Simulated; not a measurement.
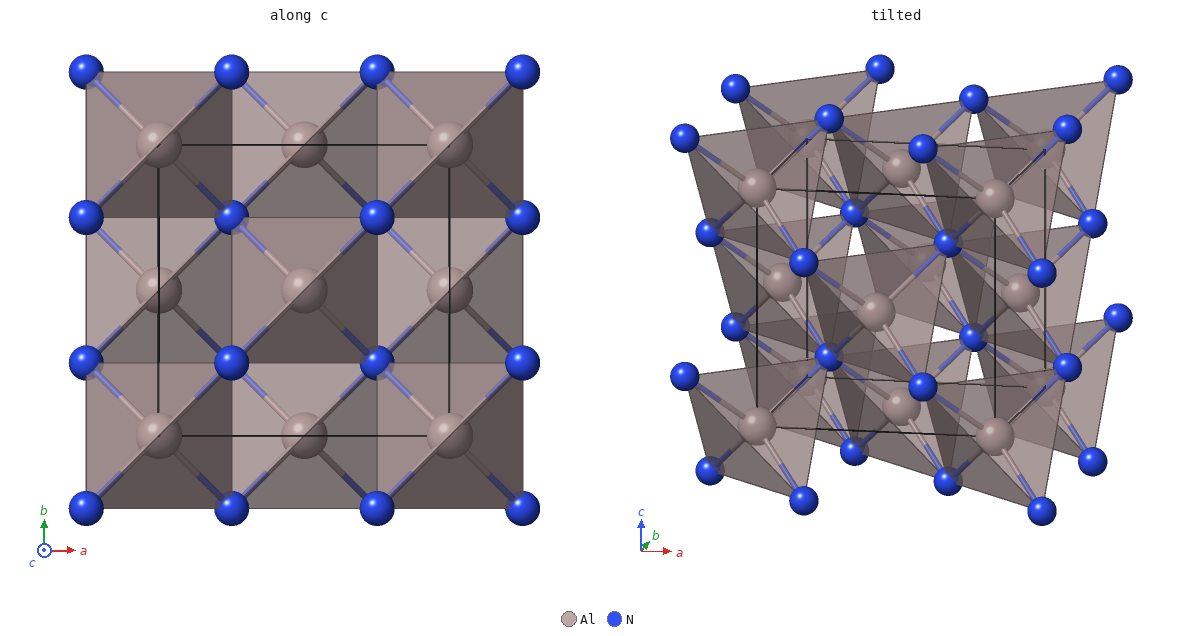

Polyhedral representation of a periodic structure, projected along the c axis and slightly off an axis. Atoms at the boundary of the conventional unit cell (the box) are drawn once for each face, edge or corner they touch. A few atoms beyond the faces are included.

AlN, space group F-43m (No. 216), a = 4.33 Å, b = 4.33 Å, c = 4.33 Å, α = 90.00°, β = 90.00°, γ = 90.00°.

The numbers come from DFT PBE, scalar-relativistic, plane waves, PAW, using a basis cut at 420 eV, k-points about 0.25 Å⁻¹ apart, no spin polarisation.

Q: How large a gap does the method give, if there is one?

A: An insulator at this level, with a gap of 3.34 eV on the k-mesh (the true edges may lie between mesh points, so the gap can be somewhat smaller).

Origin of the cell: a structure listed in the Materials Project. It was relaxed with DFT PBE, scalar-relativistic, plane waves, PAW under a constraint or pressure on the cell, so some stress remains.

At this level of theory the cell isn't at rest (compressed, at 11 GPa), so its distances can differ from those at equilibrium, the more so the softer the solid.

Time and hardware: the PBE cell relaxation behind this (2 atoms in its input) took 3.3 s (wall time) on one thread of AMD EPYC 9R45 (Zen 5), with a peak memory of 0.34 GiB. Launch command: `dft run input.yaml --threads 1 --pin off --max-ram 3072MiB --backend cpu --events-out ev --progress --plain --runs-dir out`. The host was shared, and the program was a development build.
